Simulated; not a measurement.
# Ag on the Zn site in ZnO: how the atoms around it move

Ag on the Zn site in ZnO, a crystal with space group P6₃mc: charge state +1, in a supercell of 72 atoms whose total spin moment was set to 2 μB. The atoms were relaxed with r²SCAN.

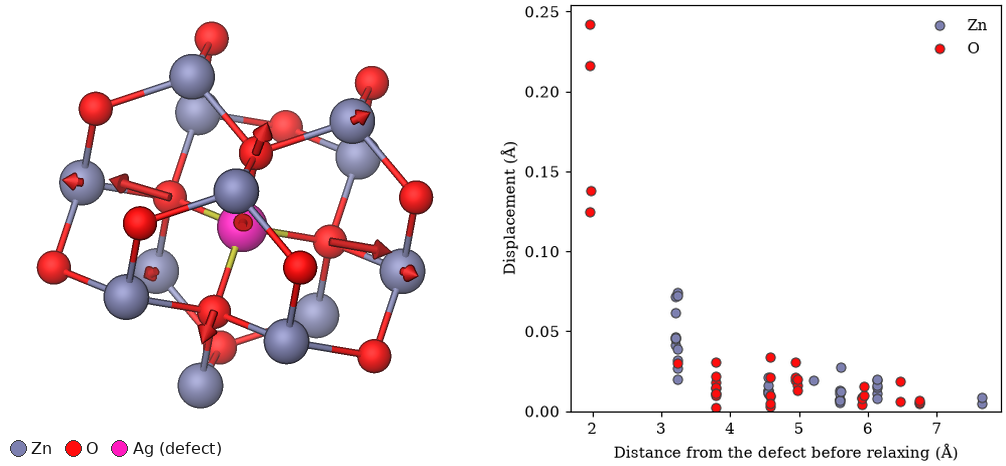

Left: the surroundings of the defect before relaxing, with arrows 6 times as long as the displacements. Right: how far each other atom moves.

The nearest neighbours of the Ag atom are four O. Their distance from it grows from 1.97 to 2.15 Å on average. The largest displacement of another atom is 0.24 Å; beyond 4.9 Å, half the shortest distance between a defect and its periodic image, no atom moves by more than 0.04 Å.

Run time: 7.6 min on 8 threads of Arm Neoverse V1, shared host (relaxation of atoms, r2SCAN, spin-polarised, Zn35AgO36, 72 atoms, charge +1, k-mesh 1×1×1, cutoff 500 eV).
